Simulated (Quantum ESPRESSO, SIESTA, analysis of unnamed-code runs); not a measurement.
# Ge_Ga in GaN (F-43m): levels and formation energies (SIESTA), part 2 of 3

Question: at which Fermi levels does Ge_Ga in GaN (F-43m) change its charge? Model: a cell of 54 host atoms with 1 Ga taken out and 1 Ge put in.

SIESTA 5.4.2; SIESTA numerical-orbital DFT, PBEsol, DZP basis, PseudoDojo 0.4.1 potentials converted to PSML; charged supercells in a uniform background, point-charge correction with alignment at far sites.

So far. Step 2 (Band edges): The gap at this level is 1.65 eV.

## (3) Relaxing each charge state

Level of this step: SIESTA numerical-orbital DFT, PBEsol, DZP basis, PseudoDojo 0.4.1 potentials converted to PSML; relaxation of all atoms of a defect supercell (SIESTA).

Each state starts from the atoms near the defect displaced at random, so that no symmetry of the ideal site is imposed. An odd electron count needs spin polarisation, and the total moment is held fixed to keep the state apart from its neighbours in spin. Charge 0 is shown in full.

Contents of defect.fdf:

```
SystemName                      Ga26GeN27
SystemLabel                     defect
NumberOfSpecies                 3
NumberOfAtoms                   54
%block ChemicalSpeciesLabel
  1   31 Ga
  2    7 N
  3   32 Ge
%endblock ChemicalSpeciesLabel
LatticeConstant                 1.0 Ang
%block LatticeVectors
     0.002625000     6.793473000     6.793473000
     6.793473000     0.002625000     6.793473000
     6.793473000     6.793473000     0.002625000
%endblock LatticeVectors
AtomicCoordinatesFormat         Fractional
%block AtomicCoordinatesAndAtomicSpecies
    -0.000014128    -0.000014128    -0.000014128  1
     0.083306456     0.083306456     0.083306456  2
    -0.000014128    -0.000014128     0.333319205  1
     0.085513164     0.081985709     0.411340110  2
     0.001680093    -0.006181323     0.667607616  1
     0.083230441     0.087425239     0.744139622  2
    -0.000014128     0.333319205    -0.000014128  1
     0.080759551     0.421468046     0.078864017  2
    -0.000014128     0.333319205     0.333319205  1
     0.083306456     0.416639789     0.416639789  2
    -0.000014128     0.333319205     0.666652538  1
     0.081300602     0.419948804     0.744941592  2
     0.002677543     0.660662535     0.003315340  1
     0.081349625     0.753896093     0.078258590  2
    -0.000014128     0.666652538     0.333319205  1
     0.078749470     0.754600263     0.414152823  2
    -0.002986363     0.671341977     0.662484641  1
     0.089487872     0.748911852     0.746474071  2
     0.333319205    -0.000014128    -0.000014128  1
     0.416639789     0.083306456     0.083306456  2
     0.335388547    -0.000777970     0.327743774  1
     0.422401957     0.079354392     0.414365136  2
     0.336187079     0.003025190     0.660592343  1
     0.416639789     0.083306456     0.749973123  2
     0.328792164     0.333347353     0.005670029  1
     0.413618556     0.422904879     0.082215520  2
     0.333319205     0.333319205     0.333319205  1
     0.416707302     0.421669470     0.416908470  2
     0.338958406     0.332569579     0.661983454  1
     0.422143617     0.417541025     0.747903231  2
     0.328889598     0.672282926     0.000425623  1
     0.416639789     0.749973123     0.083306456  2
     0.338065312     0.664977945     0.328307901  1
     0.417421018     0.746538719     0.413593951  2
     0.328347771     0.665278888     0.667896453  3
     0.412463771     0.747223780     0.751824372  2
     0.666652538    -0.000014128    -0.000014128  1
     0.749973123     0.083306456     0.083306456  2
     0.666652538    -0.000014128     0.333319205  1
     0.749973123     0.083306456     0.416639789  2
     0.666652538    -0.000014128     0.666652538  1
     0.749973123     0.083306456     0.749973123  2
     0.666652538     0.333319205    -0.000014128  1
     0.749973123     0.416639789     0.083306456  2
     0.666652538     0.333319205     0.333319205  1
     0.749342908     0.415192133     0.422655467  2
     0.663271205     0.334873350     0.671963558  1
     0.755995729     0.412807038     0.749529101  2
     0.666652538     0.666652538    -0.000014128  1
     0.749973123     0.749973123     0.083306456  2
     0.669188321     0.660479728     0.333902932  1
     0.745601522     0.747457837     0.418498885  2
     0.667998394     0.668332806     0.660397003  1
     0.749973123     0.749973123     0.749973123  2
%endblock AtomicCoordinatesAndAtomicSpecies
%block kgrid.MonkhorstPack
    2   0   0  0.50
    0   2   0  0.50
    0   0   2  0.50
%endblock kgrid.MonkhorstPack
XC.Functional                   GGA
XC.Authors                      PBEsol
PAO.BasisSize                   DZP
PAO.EnergyShift                 0.005 Ry
Mesh.Cutoff                     300 Ry
Spin                            polarized
%block DM.InitSpin
    18   0.200
    30   0.200
    34   0.200
    35   0.200
    36   0.200
%endblock DM.InitSpin
Spin.Fix                        true
Spin.Total                      1.0
OccupationFunction              FD
ElectronicTemperature           0.01 eV
MaxSCFIterations                150
SCF.MustConverge                true
SCF.Mixer.Method                Pulay
SCF.Mixer.Weight                0.1
SCF.Mixer.History               10
SCF.DM.Tolerance                3.0e-4
SCF.H.Tolerance                 3.0e-3 eV
WriteForces                     true
Charge.Mulliken                 end
SaveRho                         true
SaveElectrostaticPotential      true
Charge.Hirshfeld                end
Charge.Voronoi                  end
MD.TypeOfRun                    Broyden
MD.Steps                        90
MD.MaxForceTol                  0.04 eV/Ang
MD.MaxDispl                     0.15 Ang
WriteCoorStep                   true
AtomCoorFormatOut               Fractional
```

Launch:

```sh
$ OMP_NUM_THREADS=1 siesta defect.fdf > defect.out
```

The program printed:

```text
Version         : 5.4.2

                           ***********************
                           *  WELCOME TO SIESTA  *
                           ***********************

[...]
reinit: Reading from file defect.fdf

reinit: -----------------------------------------------------------------------
reinit: System Name: Ga26GeN27
reinit: -----------------------------------------------------------------------
reinit: System Label: defect
reinit: -----------------------------------------------------------------------

[...]
initatom: Reading input for the pseudopotentials and atomic orbitals ----------
Species number:   1 Atomic number:   31 Label: Ga
Species number:   2 Atomic number:    7 Label: N
Species number:   3 Atomic number:   32 Label: Ge

[... pseudopotential checks and orbital generation ...]

prinput: Basis input

PAO.BasisType split

%block ChemicalSpeciesLabel
    1   31 Ga                      # Species index, atomic number, species label
    2    7 N                       # Species index, atomic number, species label
    3   32 Ge                      # Species index, atomic number, species label
%endblock ChemicalSpeciesLabel

%block PAO.Basis                 # Define Basis set
# WARNING: This information might be incomplete!
Ga                    4                    # Species label, number of l-shells
 n=4   0   2                         # n, l, Nzeta
   6.217      4.287
   1.000      1.000
 n=4   1   2                         # n, l, Nzeta
   8.738      6.186
   1.000      1.000
 n=3   2   1                         # n, l, Nzeta
   3.373
   1.000
 n=4   2   1                         # n, l, Nzeta
   8.738
   1.000
N                     2                    # Species label, number of l-shells
 n=2   0   2                         # n, l, Nzeta
   4.265      2.697
   1.000      1.000
 n=2   1   2 P   1                   # n, l, Nzeta, Polarization, NzetaPol
   5.254      3.313
   1.000      1.000
Ge                    4                    # Species label, number of l-shells
 n=4   0   2                         # n, l, Nzeta
   5.669      3.870
   1.000      1.000
 n=4   1   2                         # n, l, Nzeta
[...]
n=3   2   1                         # n, l, Nzeta
   3.015
   1.000
 n=4   2   1                         # n, l, Nzeta
   7.626
   1.000
%endblock PAO.Basis

prinput: ----------------------------------------------------------------------

coor:   Atomic-coordinates input format  =     Fractional

[...]
siesta: System type = bulk

initatomlists: Number of atoms, orbitals, and projectors:     54   837   702

[... echo of the settings ...]

siesta: k-grid: Number of k-points = 4
siesta: k-points from Monkhorst-Pack grid
siesta: k-cutoff (effective) =     9.604 Ang
siesta: k-point supercell and displacements
siesta: k-grid:     2     0     0      0.500
siesta: k-grid:     0     2     0      0.500
siesta: k-grid:     0     0     2      0.500

diag: Algorithm                                     = D&C
diag: Absolute tolerance                            =  0.100E-15
diag: Orthogonalization factor                      =  0.100E-05

superc: Internal auxiliary supercell:     5 x     5 x     5  =     125
superc: Number of atoms, orbitals, and projectors:   6750 104625  87750

                     ====================================
                        Begin Broyden opt. move =      0
                     ====================================

[...]
superc: Internal auxiliary supercell:     5 x     5 x     5  =     125
superc: Number of atoms, orbitals, and projectors:   6750 104625  87750

outcell: Unit cell vectors (Ang):
        0.002625    6.793473    6.793473
        6.793473    0.002625    6.793473
        6.793473    6.793473    0.002625

outcell: Cell vector modules (Ang)   :    9.607422    9.607422    9.607422
outcell: Cell angles (23,13,12) (deg):     59.9744     59.9744     59.9744
outcell: Cell volume (Ang**3)        :    626.6914
[...]
Initializing Density Matrix...

[...]
DM filled with atomic data (user-defined):

InitMesh: MESH = 90 x 90 x 90 = 729000
InitMesh: Mesh cutoff (required, used) =   300.000   363.661 Ry

[...]
iscf     Eharris(eV)        E_KS(eV)     FreeEng(eV)     dDmax     Ef_up Ef_dn(eV) dHmax(eV)
   scf:    1   -63707.275805   -63970.847850   -63970.847850  0.615393 -3.998837 -8.103980  9.337315
[...]
scf:    2   -64039.918346   -64007.390539   -64007.390539  0.055079 -3.722176 -7.480618  6.495681
[...]
scf:    3   -64059.057273   -64045.426120   -64045.426120  0.166449 -3.075796 -6.097393  1.507487
[...]
scf:    4   -64043.572371   -64045.059531   -64045.059531  0.116361 -3.082344 -6.278088  2.805151
[...]
scf:    5   -64046.018716   -64045.615808   -64045.615808  0.038468 -3.066147 -6.192995  1.693127
[...]
scf:    6   -64045.909073   -64045.848475   -64045.848475  0.050141 -3.107819 -6.172380  0.124838
[...]
scf:    7   -64045.849483   -64045.849067   -64045.849067  0.000708 -3.107270 -6.158891  0.094742
[...]
scf:    8   -64045.850900   -64045.850219   -64045.850219  0.002245 -3.107403 -6.158913  0.045704
[...]
scf:    9   -64045.851041   -64045.850668   -64045.850668  0.000879 -3.107122 -6.157383  0.023858
[...]
DM extrapolation coefficients:
1   1.00000
New DM after history re-use:

[...]
iscf     Eharris(eV)        E_KS(eV)     FreeEng(eV)     dDmax     Ef_up Ef_dn(eV) dHmax(eV)
   scf:    1   -64046.466813   -64046.460846   -64046.460846  0.105558 -3.070408 -6.179931  0.013151
[...]
scf:    2   -64046.460473   -64046.460768   -64046.460768  0.000919 -3.070342 -6.179950  0.027272
[...]
scf:    3   -64046.460933   -64046.460902   -64046.460902  0.000654 -3.070308 -6.180228  0.003644
[...]
scf:    4   -64046.460911   -64046.460908   -64046.460908  0.000068 -3.070273 -6.180692  0.000534
     spin moment: {S} , |S| = {        0.0        0.0    1.00000 }     1.00000

SCF Convergence by DM+H criterion
[...]
SCF cycle converged after 4 iterations

[...]
siesta: E_KS(eV) =           -64046.4609

siesta: Atomic forces (eV/Ang):
     1   -0.000226    0.016446   -0.005045
     2    0.003911    0.016116   -0.009138
     3    0.001471    0.022146   -0.008271
     4    0.020790   -0.004437   -0.003818
     5    0.010263   -0.013070   -0.007363
     6    0.015094    0.011011   -0.020221
     7    0.000962    0.006000   -0.011747
     8   -0.006526    0.006168    0.010872
     9   -0.000206   -0.020900    0.009692
    10    0.010060   -0.003037   -0.011214
[...]
50    0.011149   -0.005477    0.010013
    51    0.014373   -0.011106    0.014824
    52    0.000314    0.006296    0.015885
    53   -0.002431    0.001107    0.013747
    54    0.000333    0.009365   -0.000057
   Tot    0.045284    0.050577   -0.011969
   Max    0.038709
   Res    0.011627    sqrt( Sum f_i^2 / 3N )
   Max    0.038709    constrained

Stress tensor Voigt[x,y,z,yz,xz,xy] (kbar):      -13.09      -13.06      -13.09       -1.04       -1.07       -1.08
[...]
outcoor: Relaxed atomic coordinates (fractional):
   -0.00039093    0.00131050   -0.00138098   1       1  Ga
    0.08320535    0.08423817    0.08171946   2       2  N
   -0.00019217    0.00078894    0.33136407   1       3  Ga
    0.08396132    0.08271784    0.41533936   2       4  N
    0.00020965    0.00213706    0.66452123   1       5  Ga
    0.08372612    0.08369361    0.74848738   2       6  N
   -0.00029127    0.33383426   -0.00094018   1       7  Ga
    0.08290458    0.41663994    0.08304620   2       8  N
    0.00050643    0.33267160    0.33315136   1       9  Ga
    0.08368883    0.41678989    0.41558794   2      10  N
    0.00043016    0.33370809    0.66547202   1      11  Ga
    0.08351252    0.41703108    0.74898015   2      12  N
   -0.00067208    0.66576884    0.00157497   1      13  Ga
    0.08255307    0.75119535    0.08191596   2      14  N
   -0.00026990    0.66681353    0.33202051   1      15  Ga
    0.08287627    0.75073380    0.41483492   2      16  N
   -0.00070655    0.66609711    0.66396752   1      17  Ga
    0.08683526    0.74848890    0.74771475   2      18  N
    0.33272524    0.00115369   -0.00116606   1      19  Ga
    0.41709494    0.08347921    0.08215399   2      20  N
[...]
0.33340175    0.66627268    0.66582804   3      35  Ge
[...]
0.66729486    0.33269347    0.33299294   1      45  Ga
    0.75048880    0.41530406    0.41724230   2      46  N
    0.66965959    0.33199526    0.66650342   1      47  Ga
    0.75031463    0.41647394    0.75032294   2      48  N
    0.66665007    0.66631546   -0.00065753   1      49  Ga
    0.74968825    0.74972517    0.08286178   2      50  N
    0.66945460    0.66446016    0.33261267   1      51  Ga
    0.74969242    0.74988746    0.41597094   2      52  N
    0.66887407    0.66565323    0.66518325   1      53  Ga
    0.74964020    0.75034319    0.74936278   2      54  N

[...]
siesta: Final energy (eV):
siesta:  Band Struct. =   -8237.112658
siesta:       Kinetic =   51351.832775
siesta:       Hartree =   16061.611543
[...]
siesta:         Exch. =  -16416.420259
siesta:         Corr. =   -1062.234979
[...]
siesta:   Exch.-corr. =  -17478.655239
siesta:  Ion-electron =  -79313.925608
siesta:       Ion-ion =  -34667.324379
[...]
siesta:         Total =  -64046.460908
siesta:      Fermi_up =      -3.070273
siesta:      Fermi_dn =      -6.180692

siesta: Stress tensor (static) (eV/Ang**3):
siesta:    -0.008171   -0.000674   -0.000666
siesta:    -0.000674   -0.008154   -0.000648
siesta:    -0.000665   -0.000648   -0.008169

siesta: Cell volume =        626.691445 Ang**3

siesta: Pressure (static):
siesta:                Solid            Molecule  Units
siesta:           0.00008892          0.00008759  Ry/Bohr**3
siesta:           0.00816458          0.00804231  eV/Ang**3
siesta:          13.08109512         12.88519337  kBar

[...]
mulliken: Qtot =      244.000

[...]
mulliken: Qtot =      243.000

Mulliken Atomic Populations:
Atom #   charge [q] valence [e]      Sz [e]  Species
     1     0.864496   12.135504    0.013804  Ga
     2    -0.851131    5.851131    0.011095  N
     3     0.862514   12.137486    0.013629  Ga
     4    -0.861849    5.861849    0.013147  N
     5     0.917282   12.082718    0.023044  Ga
     6    -0.861687    5.861687    0.012996  N
     7     0.862498   12.137502    0.013679  Ga
     8    -0.861854    5.861854    0.013159  N
     9     0.797524   12.202476    0.013257  Ga
    10    -0.859221    5.859221    0.011415  N
    11     0.796533   12.203467    0.014782  Ga
    12    -0.861635    5.861635    0.012706  N
    13     0.917009   12.082991    0.023177  Ga
    14    -0.861544    5.861544    0.013040  N
    15     0.796708   12.203292    0.014827  Ga
    16    -0.861452    5.861452    0.012749  N
    17     0.918736   12.081264    0.024182  Ga
    18    -0.884283    5.884283    0.029774  N
    19     0.836597   12.163403    0.022624  Ga
    20    -0.857105    5.857105    0.016773  N
[...]
35     0.562659   13.437341    0.050470  Ge
[...]
45     0.862448   12.137552    0.013656  Ga
    46    -0.861872    5.861872    0.013140  N
    47     0.917526   12.082474    0.023164  Ga
    48    -0.861464    5.861464    0.013029  N
    49     0.836432   12.163568    0.022613  Ga
    50    -0.857049    5.857049    0.016720  N
    51     0.916610   12.083390    0.023079  Ga
    52    -0.861597    5.861597    0.013003  N
    53     0.916532   12.083468    0.024607  Ga
    54    -0.856942    5.856942    0.016893  N
 Total    -0.000000                1.000000

[...]
Job completed
```

Hardware: 1 MPI rank of Arm Neoverse V1, shared host.

The steps and moves of this run count from the displaced start.

The steps of the relaxation:

```csv
step,energy less that of the first step (eV),largest force (eV/Å)
0,0.0000,1.5516
1,-0.4455,0.6720
2,-0.5721,0.2012
3,-0.5907,0.1294
4,-0.5997,0.0865
5,-0.6057,0.0638
6,-0.6101,0.0417
```

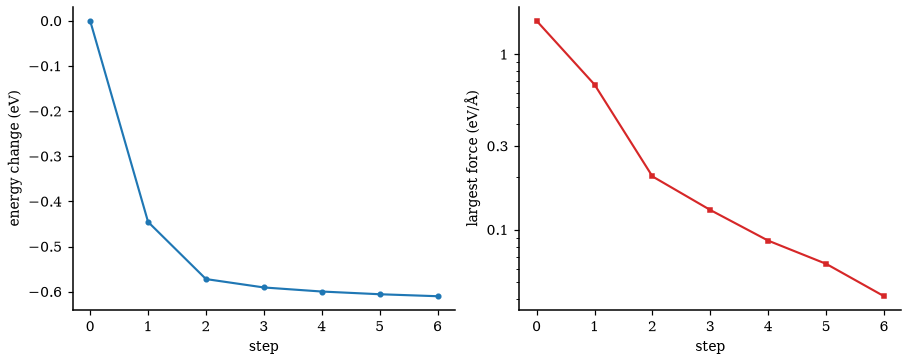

Energy and largest force along the relaxation.

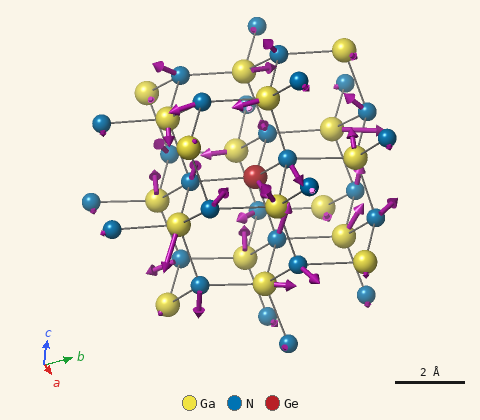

Displacements in the relaxation near the centre, exaggerated; the longest in the cell stands for 0.07 Å.

The atoms that moved most (Å):

```csv
atom,dx,dy,dz,length
Ga5,0.035,-0.031,0.047,0.066
Ga47,-0.057,0.006,0.024,0.062
N34,0.049,0.026,-0.001,0.055
N28,-0.042,-0.004,-0.030,0.052
N30,0.021,-0.037,-0.028,0.051
Ga29,0.024,-0.023,-0.038,0.051
Ga33,0.027,-0.020,-0.035,0.048
N46,-0.036,-0.029,0.009,0.047
```

Neighbours of Ge35 at the end:

```csv
atom,distance (Å)
N30,1.933
N18,1.934
N34,1.934
N36,1.935
Ga29,3.208
Ga5,3.213
Ga51,3.214
Ga21,3.216
Ga13,3.216
Ga53,3.217
Ga25,3.217
Ga31,3.218
Ga17,3.220
Ga47,3.220
Ga33,3.221
Ga23,3.222
```

Energies on the run's own zero. States near gap, by row:

```csv
spin,k,band,energy (eV),filled by count
up,0,240,-6.97,1
up,0,241,-6.969,1
up,0,242,-6.499,1
up,0,243,-6.499,1
up,0,244,-4.207,1
up,0,245,-2.726,0
up,0,246,-2.437,0
up,0,247,-2.435,0
up,0,248,-2.431,0
up,1,240,-7.13,1
up,1,241,-6.92,1
up,1,242,-6.812,1
up,1,243,-6.677,1
up,1,244,-3.25,1
up,1,245,-2.89,0
up,1,246,-2.705,0
up,1,247,-2.179,0
up,1,248,-1.97,0
down,0,239,-7.167,1
down,0,240,-6.938,1
down,0,241,-6.938,1
down,0,242,-6.468,1
down,0,243,-6.467,1
down,0,244,-4.154,0
down,0,245,-2.665,0
down,0,246,-2.382,0
down,0,247,-2.381,0
down,1,239,-7.125,1
down,1,240,-7.101,1
down,1,241,-6.889,1
down,1,242,-6.785,1
down,1,243,-6.646,1
down,1,244,-3.189,0
down,1,245,-2.838,0
down,1,246,-2.654,0
down,1,247,-2.12,0
```

[end of part 2 of 3]

[Logs are printed without paths, hosts, clocks, repeated set-up lines and the standing remarks that a program may print on its own settings, such as how far it seeks lower states.]

[Hosts, paths, dates, database ids (printed as entryN), source tags and the programs' standing remarks are cut or masked in the printed files.]

[For some hosts the program warned that the k-mesh of the response run may be too coarse for force constants and the static dielectric constant; such warnings are not shown here.]

[Charge tables in the logs are Mulliken or Hirshfeld populations, whose sizes and signs can differ; where basis functions stand at a vacancy, SIESTA counts their charge against the missing atom's valence.]

[In relaxation paths of CP2K, step 0 can be the structure after the first move, since the trajectory file begins there, and the last row can be the final structure solved once more.]

[This study's Quantum ESPRESSO runs used version 7.5.]
